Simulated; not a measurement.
## Electronic structure of AuC$_{8}$ (slab) in real space

```
CELL_PARAMETERS angstrom
4.93130 0.00000 0.00000
-2.46565 4.27064 0.00000
0.00000 0.00000 17.00003
ATOMIC_POSITIONS crystal
C 0.33333 0.16667 0.23530
C 0.33333 0.66667 0.23530
C 0.83333 0.16667 0.23530
C 0.83333 0.66667 0.23530
C 0.16667 0.33333 0.23529
C 0.16667 0.83333 0.23529
C 0.66667 0.33333 0.23529
C 0.66667 0.83333 0.23529
Au 0.55556 0.94444 0.39235
```

A point of a scan over the structure, not its minimum; not relaxed (largest force 0.3 eV/Å); PAW files of the earlier set (soft_1); the program warned that a starting moment wasn't kept; spin-polarised, but the moments vanished.

Level of theory: DFT PBE+D3(BJ), scalar-relativistic, plane waves, PAW.

The density is the valence pseudo-density of a PAW calculation; it isn't the true density close to the nuclei.

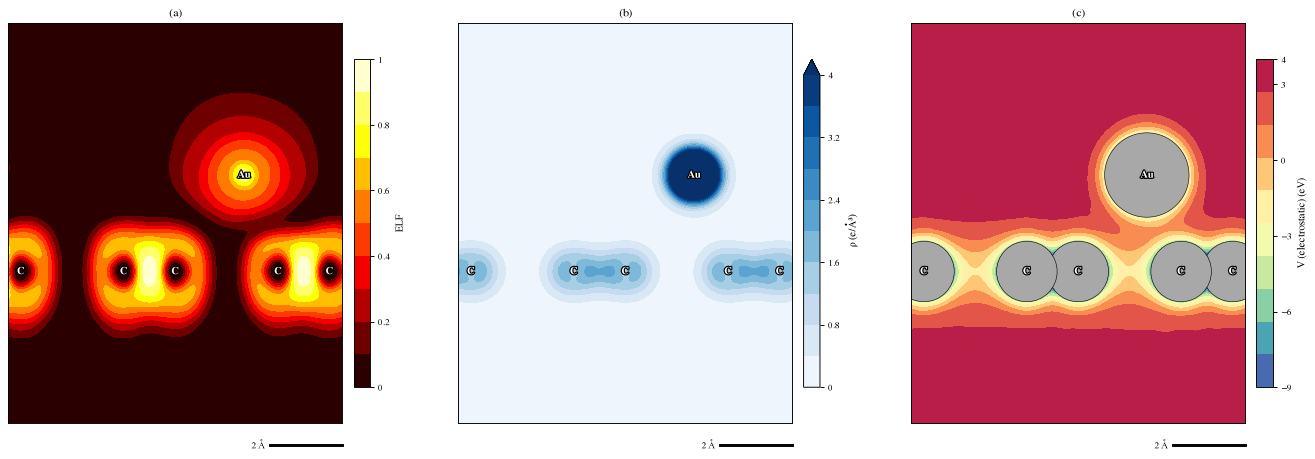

Figure 1. (a) ELF; (b) valence charge density (pseudo); (c) electrostatic potential (local pseudopotential plus Hartree) felt by an electron on the (110) plane of the calculation cell, a cut from vacuum to vacuum. Grey discs cover the atomic cores in the potential map.

What do the fields say about this system?

Answer.
- The plane passes through C and Au nuclei.
- C–C (1.42 Å): ρ at the midpoint is about 2 e/Å³; the ELF peaks at about 0.95 between the atoms.
- Au–C (2.83 Å): ρ is about 0.19 e/Å³ halfway; the ELF is about 0.15 at the midpoint (no shared electron pair shows on this line).
- The density dies away to nearly zero in the vacuum.
- The features right at Au lie inside the PAW spheres, where the map follows smoothed inner orbitals and isn't to be read closely.
- Outside the cores the potential energy rises away from the atoms and is highest in the vacuum; its zero is arbitrary.

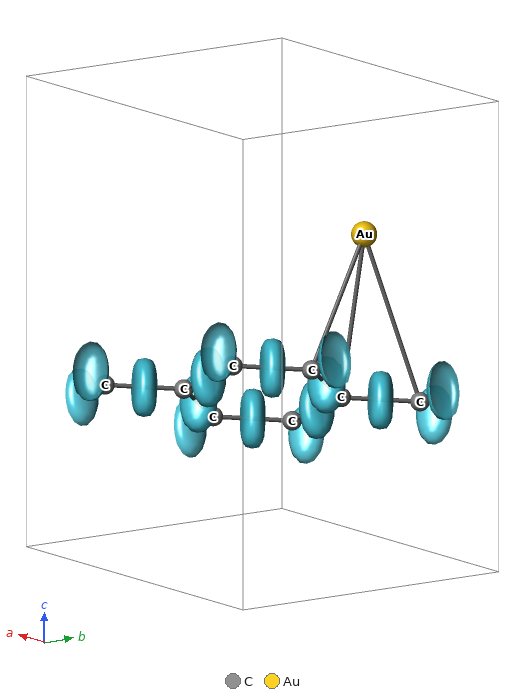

Figure 2. Isosurface of the electron localisation function at 0.85 (cyan), seen at an oblique angle. Core shells and regions of very low density are left out. Sticks mark near contacts.

Identify the bonds, lone pairs and shells in this picture.

Answer. The surface consists of twelve regions between bonded C–C atoms, counted in one cell of 9 atoms. Counts are for one cell; the picture repeats the cell along the surface.

Metal or insulator at this level of theory?

Answer. It is metallic or semimetallic at this level of theory: no gap opens.

Cost: the PBE+D3(BJ) single point behind this (9 atoms in its input) needed 70 s (wall time) on one thread of Arm Neoverse V1, with a peak memory of 0.62 GiB. Launch command: `dft run input.yaml --threads 1 --pin off --max-ram 3072MiB --backend cpu --events-out ev --progress --plain --runs-dir out`. The host was shared with other jobs. The program was a development build.
